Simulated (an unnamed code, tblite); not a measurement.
**[MnCl4]-: spin-state energies by level**

Aim: set other spin states of [MnCl4]- against its quintet, on many levels of theory.

Program: unnamed code, Gaussian basis. Level of theory: as each input shows. These are calculated values, not measurements.

The runs, in order: singlet, relaxed (GFN1-xTB, GFN2-xTB, PBE0-D4/def2-TZVPD, PBE-D4/def2-TZVPD, r2SCAN-D4/def2-TZVPD, HF/def2-TZVPD, LC-ωPBE/def2-TZVPD, ωB97M-V/def2-TZVPD, CAM-B3LYP-D4/def2-TZVPD, revPBE-D4/def2-TZVPD, PBE+10HF/def2-SVPD, PBE+15HF/def2-SVPD, PBE+40HF/def2-SVPD, HF/STO-3G, CCSD(T)/def2-SVPD, MP2/def2-TZVPD); triplet, relaxed (GFN1-xTB, GFN2-xTB, PBE0-D4/def2-TZVPD, PBE-D4/def2-TZVPD, r2SCAN-D4/def2-TZVPD, HF/def2-TZVPD, LC-ωPBE/def2-TZVPD, ωB97M-V/def2-TZVPD, CAM-B3LYP-D4/def2-TZVPD, revPBE-D4/def2-TZVPD, PBE+10HF/def2-SVPD, PBE+15HF/def2-SVPD, PBE+40HF/def2-SVPD, HF/STO-3G, CCSD(T)/def2-SVPD, MP2/def2-TZVPD); broken-symmetry singlet, at the geometry of the singlet (PBE0-D4/def2-TZVPD, PBE-D4/def2-TZVPD, r2SCAN-D4/def2-TZVPD); the quintet's energies come from earlier runs.

## Step 1: The structure

The quintet was relaxed beforehand with PBE-D4/def2-SVPD.

5 atoms, charge -1, spin multiplicity 5.

Atoms are counted from 1 here; the program's logs count them from 0.

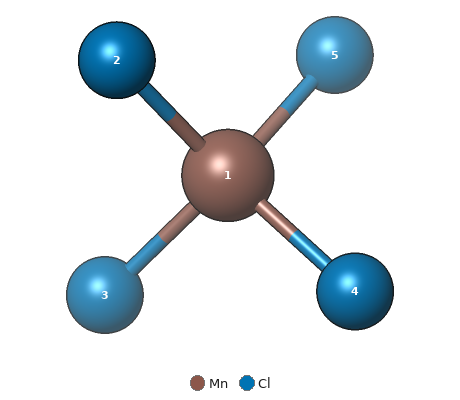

The geometry (manganese brown, chlorine blue); atoms are numbered from 1 in the order of the file.

Geometry (Å):

| atom | x (Å) | y (Å) | z (Å) |
| --- | --- | --- | --- |
| Mn1 | 0.0000 | 0.0000 | 0.0000 |
| Cl2 | 0.2566 | -0.4367 | 2.1888 |
| Cl3 | 2.1457 | 0.4331 | -0.5054 |
| Cl4 | -0.9599 | 1.6516 | -1.1824 |
| Cl5 | -1.4424 | -1.6479 | -0.5010 |

Formally the metal is d4. No spin-orbit coupling is included. The ion is computed in the gas phase, without counter-ions or solvent.

## Step 2: Relaxing the singlet

Contents of in.yaml:

```yaml
crystal:
  periodic: [false, false, false]
  atoms:
    - {symbol: Mn, position_ang: [-0.000013, -0.000008, 0.000003]}
    - {symbol: Cl, position_ang: [0.256650, -0.436719, 2.188759]}
    - {symbol: Cl, position_ang: [2.145742, 0.433059, -0.505365]}
    - {symbol: Cl, position_ang: [-0.959942, 1.651580, -1.182377]}
    - {symbol: Cl, position_ang: [-1.442427, -1.647922, -0.501031]}
basis:
  gaussian: {orbitals: def2-SVPD}
total_charge: -1
hamiltonian: {xc: pbe, dispersion: d4}
scf: {lower_state_search: "off"}
output: {orbitals: {seedname: orbitals}}
relax: {f_tol: 0.02, max_steps: 100}
```

Command:

```bash
dft run in.yaml --threads 4 --pin off --events-out ev --progress --plain --max-ram 8704MiB
```

The program printed, shortened:

```text
Functional definition: PBE
  name "PBE"
  cite "Perdew, Burke & Ernzerhof, Phys. Rev. Lett. 77, 3865 (1996) doi:10.1103/PhysRevLett.77.3865"
  parent pbe
[...]
1519 factors; their error is unknown
[...]
mean field -81371.90653079 eV, -2990.3624091473 hartree, gradient 2.7e-6 eV, S^2 0.000000; 0 other end points of the search recorded, 0 dependent functions left out
[...]
reference -81371.90657592 eV, -2990.3624108058 hartree; 47, 47 occupied and 95, 95 virtual orbitals, 1519 factors
relax step   1: F+E_penalty+E_count = -81372.14770906 eV  Δ(F+E_penalty+E_count) = +0.000e0 eV  max|allowed force component| = 6.780e-1 eV/Å  Δτ_max = 0.0000 Å  (39 SCF iters, accepted)
[...]
Total energy: -81372.63226275 eV, -2990.3890793051 hartree
Atom 0 at     0.000009     0.000003    -0.000004 Å, force    -0.000052    -0.000040     0.000011 eV/Å
Atom 1 at     0.009471    -0.011347     2.170372 Å, force    -0.000155     0.000357    -0.002144 eV/Å
Atom 2 at     2.043251     0.008202    -0.732015 Å, force    -0.002063    -0.000330     0.000570 eV/Å
Atom 3 at    -1.029718     1.773573    -0.710540 Å, force     0.000948    -0.001652     0.001048 eV/Å
Atom 4 at    -1.023003    -1.770441    -0.727824 Å, force     0.001322     0.001665     0.000514 eV/Å
Dipole moment:     0.000004     0.000003    -0.000001 e Å
Checks for a lower state left out: stability, starts, cluster_reference, orbital_swaps, neighbouring_geometries, increment
```

Wall time 7.5 s (4 threads of Arm Neoverse V1, shared host).

The steps of the relaxation:

| step | energy from step 1 (eV) | largest force component (eV/Å) |
| --- | --- | --- |
| 1 | 0.0000 | 0.6781 |
| 2 | -0.2969 | 0.4196 |
| 3 | -0.4612 | 0.1684 |
| 4 | -0.4842 | 0.0209 |
| 5 | -0.4845 | 0.0021 |

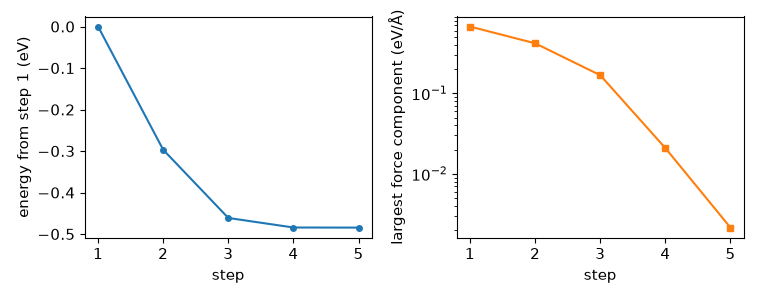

Energy and largest force along the relaxation.

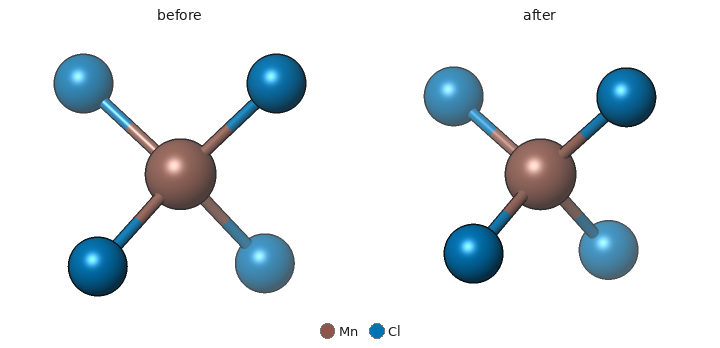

Before and after, at one scale.

Distances of close pairs at the start and the end, largest changes first:

| bond | before (Å) | after (Å) | change (Å) |
| --- | --- | --- | --- |
| Mn1–Cl2 | 2.247 | 2.170 | -0.076 |
| Mn1–Cl4 | 2.247 | 2.170 | -0.076 |
| Mn1–Cl3 | 2.247 | 2.170 | -0.076 |
| Mn1–Cl5 | 2.247 | 2.170 | -0.076 |

## Step 3: Singlet, first pass, PBE0-D4/def2-SVP

start.molden holds the orbitals of an earlier run on this state, given as this run's starting guess.

Contents of in.yaml:

```yaml
crystal:
  periodic: [false, false, false]
  atoms:
    - {symbol: Mn, position_ang: [0.000009, 0.000003, -0.000004]}
    - {symbol: Cl, position_ang: [0.009471, -0.011347, 2.170372]}
    - {symbol: Cl, position_ang: [2.043251, 0.008202, -0.732015]}
    - {symbol: Cl, position_ang: [-1.029718, 1.773573, -0.710540]}
    - {symbol: Cl, position_ang: [-1.023003, -1.770441, -0.727824]}
basis:
  gaussian: {orbitals: def2-SVP, initial_orbitals: start.molden}
total_charge: -1
hamiltonian: {xc: pbe0, dispersion: d4}
output: {orbitals: {seedname: orbitals}}
```

Launched as before.

The program printed, shortened:

```text
Functional definition: PBE0
  name "PBE0"
  cite "Adamo & Barone, J. Chem. Phys. 110, 6158 (1999) doi:10.1063/1.478522"
  cite "Perdew, Burke & Ernzerhof, Phys. Rev. Lett. 77, 3865 (1996) doi:10.1103/PhysRevLett.77.3865"
  parent pbe
[...]
991 factors; integrals over basis functions are off by at most 8.4e-4 eV
[...]
mean field -81374.44220852 eV, -2990.4555935852 hartree, gradient 5.3e-5 eV, S^2 0.000000; 5 other end points of the search recorded, 0 dependent functions left out
reference -81374.44226356 eV, -2990.4555956080 hartree; 47, 47 occupied and 56, 56 virtual orbitals, 991 factors
Total energy: -81374.66181261 eV, -2990.4636638867 hartree
```

Run time: 3.3 s. Hardware: 4 threads of Arm Neoverse V1, shared host.

From the report: HOMO -2.61 eV, LUMO 1.72 eV.

## Step 4: Singlet, GFN1-xTB

Tight binding, by tblite at 300 K electronic temperature and without a spin-polarisation term:

```python
tblite.interface.Calculator('GFN1-xTB', numbers, positions, charge=-1, uhf=0).singlepoint()
```

Energy -536.9998 eV, HOMO -7.13 eV, LUMO -6.52 eV.

## Step 5: Singlet, GFN2-xTB

Tight binding, by tblite at 300 K electronic temperature and without a spin-polarisation term:

```python
tblite.interface.Calculator('GFN2-xTB', numbers, positions, charge=-1, uhf=0).singlepoint()
```

Energy -584.0595 eV, HOMO -6.18 eV, LUMO -5.61 eV.

## Step 6: Singlet, PBE0-D4/def2-TZVPD

Edit in.yaml of step 3 so:

```diff
@@ -9,5 +9,6 @@
 basis:
-  gaussian: {orbitals: def2-SVP, initial_orbitals: start.molden}
+  gaussian: {orbitals: def2-TZVPD, initial_orbitals: start.molden}
 total_charge: -1
 hamiltonian: {xc: pbe0, dispersion: d4}
+scf: {omitted_lower_state_checks: [starts]}
 output: {orbitals: {seedname: orbitals}}
```

The command is unchanged.

The program printed, shortened:

```text
Functional definition: PBE0
  name "PBE0"
  cite "Adamo & Barone, J. Chem. Phys. 110, 6158 (1999) doi:10.1063/1.478522"
  cite "Perdew, Burke & Ernzerhof, Phys. Rev. Lett. 77, 3865 (1996) doi:10.1103/PhysRevLett.77.3865"
  parent pbe
[...]
1774 factors; their error is unknown
[...]
mean field -81396.55128285 eV, -2991.2680870805 hartree, gradient 3.1e-5 eV, S^2 0.000000; 0 other end points of the search recorded, 0 dependent functions left out
reference -81396.55133490 eV, -2991.2680889936 hartree; 47, 47 occupied and 185, 185 virtual orbitals, 1774 factors
Total energy: -81396.77088395 eV, -2991.2761572723 hartree
Checks for a lower state left out: starts
```

It took 7 s on 4 threads of Arm Neoverse V1, shared host; peak memory 0.96 GiB.

From the report: HOMO -3.22 eV, LUMO 1.03 eV.

## Step 7: Singlet, PBE-D4/def2-TZVPD

Edit in.yaml of step 6 so:

```diff
@@ -11,3 +11,3 @@
 total_charge: -1
-hamiltonian: {xc: pbe0, dispersion: d4}
+hamiltonian: {xc: pbe, dispersion: d4}
 scf: {omitted_lower_state_checks: [starts]}
```

Launched as before.

The program printed, shortened:

```text
Functional definition: PBE
  name "PBE"
  cite "Perdew, Burke & Ernzerhof, Phys. Rev. Lett. 77, 3865 (1996) doi:10.1103/PhysRevLett.77.3865"
  parent pbe
[...]
1574 factors; their error is unknown
[...]
mean field -81393.17754521 eV, -2991.1441045093 hartree, gradient 1.1e-5 eV, S^2 0.000000; 0 other end points of the search recorded, 0 dependent functions left out
reference -81393.17760734 eV, -2991.1441067926 hartree; 47, 47 occupied and 185, 185 virtual orbitals, 1574 factors
Total energy: -81393.42913582 eV, -2991.1533502935 hartree
Checks for a lower state left out: starts
```

It took 2.9 s on 4 threads of Arm Neoverse V1, shared host.

HOMO -0.61 eV, LUMO 0.03 eV.

## Step 8: Singlet, r2SCAN-D4/def2-TZVPD

Edit in.yaml of step 7 so:

```diff
@@ -11,3 +11,3 @@
 total_charge: -1
-hamiltonian: {xc: pbe, dispersion: d4}
+hamiltonian: {xc: r2scan, dispersion: d4}
 scf: {omitted_lower_state_checks: [starts]}
```

The command is unchanged.

The program printed, shortened:

```text
Functional definition: r2SCAN
  name "r2SCAN"
  cite "Furness, Kaplan, Ning, Perdew & Sun, J. Phys. Chem. Lett. 11, 8208 (2020) doi:10.1021/acs.jpclett.0c02405"
  cite "Furness, Kaplan, Ning, Perdew & Sun, J. Phys. Chem. Lett. 11, 9248 (2020) doi:10.1021/acs.jpclett.0c03077"
  parent r2scan
[...]
1574 factors; their error is unknown
[...]
mean field -81415.82701502 eV, -2991.9764571724 hartree, gradient 9.8e-6 eV, S^2 0.000000; 0 other end points of the search recorded, 0 dependent functions left out
reference -81415.82704087 eV, -2991.9764581222 hartree; 47, 47 occupied and 185, 185 virtual orbitals, 1574 factors
Total energy: -81415.88434171 eV, -2991.9785638894 hartree
Checks for a lower state left out: starts
```

Run time: 8 s. Hardware: 4 threads of Arm Neoverse V1, shared host.

From the report: HOMO -1.21 eV, LUMO 0.08 eV.

## Step 9: Singlet, HF/def2-TZVPD

Edit in.yaml of step 8 so:

```diff
@@ -11,3 +11,3 @@
 total_charge: -1
-hamiltonian: {xc: r2scan, dispersion: d4}
+hamiltonian: {xc: hf}
 scf: {omitted_lower_state_checks: [starts]}
```

The command is unchanged.

The program printed, shortened:

```text
Functional definition: HF
  name "HF"
  cite "Fock, Z. Phys. 61, 126 (1930) doi:10.1007/BF01340294"
  parent pbe
[...]
2004 factors; their error is unknown
[...]
mean field -81307.15682519 eV, -2987.9829013552 hartree, gradient 5.5e-5 eV, S^2 0.000000; 0 other end points of the search recorded, 0 dependent functions left out
reference -81307.15682519 eV, -2987.9829013552 hartree; 47, 47 occupied and 185, 185 virtual orbitals, 2004 factors
Total energy: -81307.15682519 eV, -2987.9829013552 hartree
Checks for a lower state left out: starts
```

It took 11 s on 4 threads of Arm Neoverse V1, shared host; peak memory 1.2 GiB.

From the report: HOMO -7.75 eV, LUMO 4.32 eV.

## Step 10: Singlet, LC-ωPBE/def2-TZVPD

Edit in.yaml of step 9 so:

```diff
@@ -11,3 +11,3 @@
 total_charge: -1
-hamiltonian: {xc: hf}
+hamiltonian: {xc: {name: LC-wPBE}}
 scf: {omitted_lower_state_checks: [starts]}
```

The command is unchanged.

The program printed, shortened:

```text
Functional definition: LC-wPBE
  name "LC-wPBE"
  cite "Vydrov & Scuseria, J. Chem. Phys. 125, 234109 (2006) doi:10.1063/1.2409292"
  cite "Heyd & Scuseria, J. Chem. Phys. 120, 7274 (2004) doi:10.1063/1.1668634"
  cite "Ernzerhof & Perdew, J. Chem. Phys. 109, 3313 (1998) doi:10.1063/1.476928"
  cite "Perdew, Burke & Ernzerhof, Phys. Rev. Lett. 77, 3865 (1996) doi:10.1103/PhysRevLett.77.3865"
  parent pbe
[...]
1574 factors; their error is unknown
464 factors; integrals over basis functions are off by at most 4.1e-5 eV
[...]
mean field -81399.94906527 eV, -2991.3929532813 hartree, gradient 3.4e-5 eV, S^2 0.000000; 0 other end points of the search recorded, 0 dependent functions left out
reference -81399.94906527 eV, -2991.3929532817 hartree; 47, 47 occupied and 185, 185 virtual orbitals, 1574 factors
Total energy: -81399.94906527 eV, -2991.3929532817 hartree
Checks for a lower state left out: starts
```

Run time: 11 s. Hardware: 4 threads of Arm Neoverse V1, shared host; peak memory 0.98 GiB.

Report: HOMO -6.04 eV, LUMO 3.01 eV.

## Step 11: Singlet, ωB97M-V/def2-TZVPD

Edit in.yaml of step 10 so:

```diff
@@ -11,3 +11,3 @@
 total_charge: -1
-hamiltonian: {xc: {name: LC-wPBE}}
+hamiltonian: {xc: {name: wB97M-V}}
 scf: {omitted_lower_state_checks: [starts]}
```

Same command.

The program printed, shortened:

```text
Functional definition: wB97M-V
  name "wB97M-V"
  cite "Mardirossian & Head-Gordon, J. Chem. Phys. 144, 214110 (2016) doi:10.1063/1.4952647"
  cite "Becke, J. Chem. Phys. 107, 8554 (1997) doi:10.1063/1.475007"
  cite "Vydrov & Van Voorhis, J. Chem. Phys. 133, 244103 (2010) doi:10.1063/1.3521275"
  # Of w^i u^j: cxij and so on, Table III.
[...]
  gx(w, u) = 1 - cx + cx01*u + cx10*w
[...]
1586 factors; their error is unknown
300 factors; integrals over basis functions are off by at most 3.6e-5 eV
[...]
mean field -81414.96844395 eV, -2991.9449052677 hartree, gradient 3.0e-5 eV, S^2 0.000000; 0 other end points of the search recorded, 0 dependent functions left out
reference -81414.96852367 eV, -2991.9449081971 hartree; 47, 47 occupied and 185, 185 virtual orbitals, 1586 factors
Total energy: -81414.96852367 eV, -2991.9449081971 hartree
Checks for a lower state left out: starts
```

It took 46 s on 4 threads of Arm Neoverse V1, shared host; peak memory 1.4 GiB.

From the report: HOMO -5.95 eV, LUMO 3.13 eV.

## Step 12: Singlet, CAM-B3LYP-D4/def2-TZVPD

Edit in.yaml of step 11 so:

```diff
@@ -11,3 +11,3 @@
 total_charge: -1
-hamiltonian: {xc: {name: wB97M-V}}
+hamiltonian: {xc: {name: CAM-B3LYP}, dispersion: d4}
 scf: {omitted_lower_state_checks: [starts]}
```

The command is unchanged.

The program printed, shortened:

```text
Functional definition: CAM-B3LYP
  name "CAM-B3LYP"
  cite "Yanai, Tew & Handy, Chem. Phys. Lett. 393, 51 (2004) doi:10.1016/j.cplett.2004.06.011"
  cite "Iikura, Tsuneda, Yanai & Hirao, J. Chem. Phys. 115, 3540 (2001) doi:10.1063/1.1383587"
  cite "Becke, Phys. Rev. A 38, 3098 (1988) doi:10.1103/PhysRevA.38.3098"
  cite "Lee, Yang & Parr, Phys. Rev. B 37, 785 (1988) doi:10.1103/PhysRevB.37.785"
[...]
1683 factors; their error is unknown
362 factors; integrals over basis functions are off by at most 3.9e-5 eV
[...]
mean field -81422.35114871 eV, -2992.2162146632 hartree, gradient 6.0e-5 eV, S^2 0.000000; 0 other end points of the search recorded, 0 dependent functions left out
reference -81422.35128932 eV, -2992.2162198306 hartree; 47, 47 occupied and 185, 185 virtual orbitals, 1683 factors
Total energy: -81422.58375560 eV, -2992.2247628089 hartree
Checks for a lower state left out: starts
```

Wall time 16 s (4 threads of Arm Neoverse V1, shared host); peak memory 1.3 GiB.

HOMO -4.82 eV, LUMO 2.06 eV.

## Step 13: Singlet, revPBE-D4/def2-TZVPD

Edit in.yaml of step 12 so:

```diff
@@ -11,3 +11,3 @@
 total_charge: -1
-hamiltonian: {xc: {name: CAM-B3LYP}, dispersion: d4}
+hamiltonian: {xc: {name: revPBE}, dispersion: d4}
 scf: {omitted_lower_state_checks: [starts]}
```

The command is unchanged.

The program printed, shortened:

```text
Functional definition: revPBE
  name "revPBE"
  cite "Zhang & Yang, Phys. Rev. Lett. 80, 890 (1998) doi:10.1103/PhysRevLett.80.890"
  cite "Perdew, Burke & Ernzerhof, Phys. Rev. Lett. 77, 3865 (1996) doi:10.1103/PhysRevLett.77.3865"
[...]
1574 factors; their error is unknown
[...]
mean field -81407.77258948 eV, -2991.6804624931 hartree, gradient 1.5e-5 eV, S^2 0.000000; 0 other end points of the search recorded, 0 dependent functions left out
reference -81407.77266543 eV, -2991.6804652845 hartree; 47, 47 occupied and 185, 185 virtual orbitals, 1574 factors
Total energy: -81408.32840847 eV, -2991.7008884645 hartree
Checks for a lower state left out: starts
```

Wall time 3 s (4 threads of Arm Neoverse V1, shared host).

Report: HOMO -0.58 eV, LUMO 0.11 eV.

## Step 14: Singlet, PBE+10HF/def2-SVPD

Edit in.yaml of step 13 so:

```diff
@@ -9,5 +9,5 @@
 basis:
-  gaussian: {orbitals: def2-TZVPD, initial_orbitals: start.molden}
+  gaussian: {orbitals: def2-SVPD, initial_orbitals: start.molden}
 total_charge: -1
-hamiltonian: {xc: {name: revPBE}, dispersion: d4}
+hamiltonian: {xc: {text: "exchange = 0.90*pbe_x + 0.10*exact_x\ncorrelation = pbe_c"}}
 scf: {omitted_lower_state_checks: [starts]}
```

The command is unchanged.

The program printed, shortened:

```text
Functional definition: unnamed
[...]
1350 factors; integrals over basis functions are off by at most 5.4e-4 eV
[...]
mean field -81373.73946656 eV, -2990.4297682944 hartree, gradient 1.1e-5 eV, S^2 0.000000; 0 other end points of the search recorded, 0 dependent functions left out
reference -81373.73950816 eV, -2990.4297698232 hartree; 47, 47 occupied and 95, 95 virtual orbitals, 1350 factors
Total energy: -81373.73950816 eV, -2990.4297698232 hartree
Checks for a lower state left out: starts
```

It took 3 s on 4 threads of Arm Neoverse V1, shared host.

HOMO -1.83 eV, LUMO 0.24 eV.

## Step 15: Singlet, PBE+15HF/def2-SVPD

Edit in.yaml of step 14 so:

```diff
@@ -11,3 +11,3 @@
 total_charge: -1
-hamiltonian: {xc: {text: "exchange = 0.90*pbe_x + 0.10*exact_x\ncorrelation = pbe_c"}}
+hamiltonian: {xc: {text: "exchange = 0.85*pbe_x + 0.15*exact_x\ncorrelation = pbe_c"}}
 scf: {omitted_lower_state_checks: [starts]}
```

Same command.

The program printed, shortened:

```text
Functional definition: unnamed
[...]
1350 factors; integrals over basis functions are off by at most 5.4e-4 eV
[...]
mean field -81374.45698471 eV, -2990.4561366002 hartree, gradient 8.8e-6 eV, S^2 0.000000; 0 other end points of the search recorded, 0 dependent functions left out
reference -81374.45702438 eV, -2990.4561380578 hartree; 47, 47 occupied and 95, 95 virtual orbitals, 1350 factors
Total energy: -81374.45702438 eV, -2990.4561380578 hartree
Checks for a lower state left out: starts
```

Run time: 3 s. Hardware: 4 threads of Arm Neoverse V1, shared host.

From the report: HOMO -2.37 eV, LUMO 0.43 eV.

## Step 16: Singlet, PBE+40HF/def2-SVPD

Edit in.yaml of step 15 so:

```diff
@@ -11,3 +11,3 @@
 total_charge: -1
-hamiltonian: {xc: {text: "exchange = 0.85*pbe_x + 0.15*exact_x\ncorrelation = pbe_c"}}
+hamiltonian: {xc: {text: "exchange = 0.60*pbe_x + 0.40*exact_x\ncorrelation = pbe_c"}}
 scf: {omitted_lower_state_checks: [starts]}
```

Launched as before.

The program printed, shortened:

```text
Functional definition: unnamed
[...]
1350 factors; integrals over basis functions are off by at most 5.4e-4 eV
[...]
mean field -81378.39947306 eV, -2990.6010203748 hartree, gradient 2.6e-5 eV, S^2 0.000000; 0 other end points of the search recorded, 0 dependent functions left out
reference -81378.39950225 eV, -2990.6010214474 hartree; 47, 47 occupied and 95, 95 virtual orbitals, 1350 factors
Total energy: -81378.39950225 eV, -2990.6010214474 hartree
Checks for a lower state left out: starts
```

Run time: 3.8 s. Hardware: 4 threads of Arm Neoverse V1, shared host.

HOMO -4.82 eV, LUMO 1.44 eV.

## Step 17: Singlet, HF/STO-3G

Edit in.yaml of step 16 so:

```diff
@@ -9,5 +9,5 @@
 basis:
-  gaussian: {orbitals: def2-SVPD, initial_orbitals: start.molden}
+  gaussian: {orbitals: STO-3G, initial_orbitals: start.molden}
 total_charge: -1
-hamiltonian: {xc: {text: "exchange = 0.60*pbe_x + 0.40*exact_x\ncorrelation = pbe_c"}}
+hamiltonian: {xc: hf}
 scf: {omitted_lower_state_checks: [starts]}
```

Launched as before.

The program printed, shortened:

```text
Functional definition: HF
  name "HF"
  cite "Fock, Z. Phys. 61, 126 (1930) doi:10.1007/BF01340294"
  parent pbe
[...]
640 factors; integrals over basis functions are off by at most 2.8e-4 eV
[...]
mean field -80441.06702545 eV, -2956.1546882717 hartree, gradient 2.3e-5 eV, S^2 0.000000; 0 other end points of the search recorded, 0 dependent functions left out
reference -80441.06702545 eV, -2956.1546882717 hartree; 47, 47 occupied and 7, 7 virtual orbitals, 640 factors
Total energy: -80441.06702545 eV, -2956.1546882717 hartree
Checks for a lower state left out: starts
```

Run time: 0.3 s. Hardware: 4 threads of Arm Neoverse V1, shared host.

HOMO -5.48 eV, LUMO 12.42 eV.

## Step 18: Singlet, CCSD(T)/def2-SVPD

Edit in.yaml of step 17 so:

```diff
@@ -9,5 +9,5 @@
 basis:
-  gaussian: {orbitals: STO-3G, initial_orbitals: start.molden}
+  gaussian: {orbitals: def2-SVPD, initial_orbitals: start.molden}
 total_charge: -1
-hamiltonian: {xc: hf}
+correlation: {method: ccsd_t}
 scf: {omitted_lower_state_checks: [starts]}
```

Same command.

The program printed, shortened:

```text
Functional definition: HF
  name "HF"
  cite "Fock, Z. Phys. 61, 126 (1930) doi:10.1007/BF01340294"
  parent pbe
[...]
1350 factors; integrals over basis functions are off by at most 5.4e-4 eV
[...]
mean field -81286.66229671 eV, -2987.2297413256 hartree, gradient 3.7e-6 eV, S^2 0.000000; 0 other end points of the search recorded, 0 dependent functions left out; unrestricted orbitals would lower it
[...]
reference -81286.66229671 eV, -2987.2297413256 hartree; 22, 22 occupied and 95, 95 virtual orbitals, 1350 factors
second order -25.08455319 eV of doubles, -0.00000000 eV of singles
cycle   1  -25.30334051 eV  change   -2.2e-1 eV  update   2.5e-1
[...]
cycle  15  -26.79869450 eV  change   -4.1e-5 eV  update   1.6e-5
perturbative correction -1.24677473 eV, -0.0458181262 hartree
Total energy: -81314.70776594 eV, -2988.2603933097 hartree
Checks for a lower state left out: starts
```

It took 29 s on 4 threads of Arm Neoverse V1, shared host; peak memory 0.97 GiB.

Report: Hartree-Fock HOMO -7.82 eV, LUMO 4.68 eV; T1 0.033. Doubts: restricted state is unstable towards broken spin symmetry.

[end of part 1 of 3]
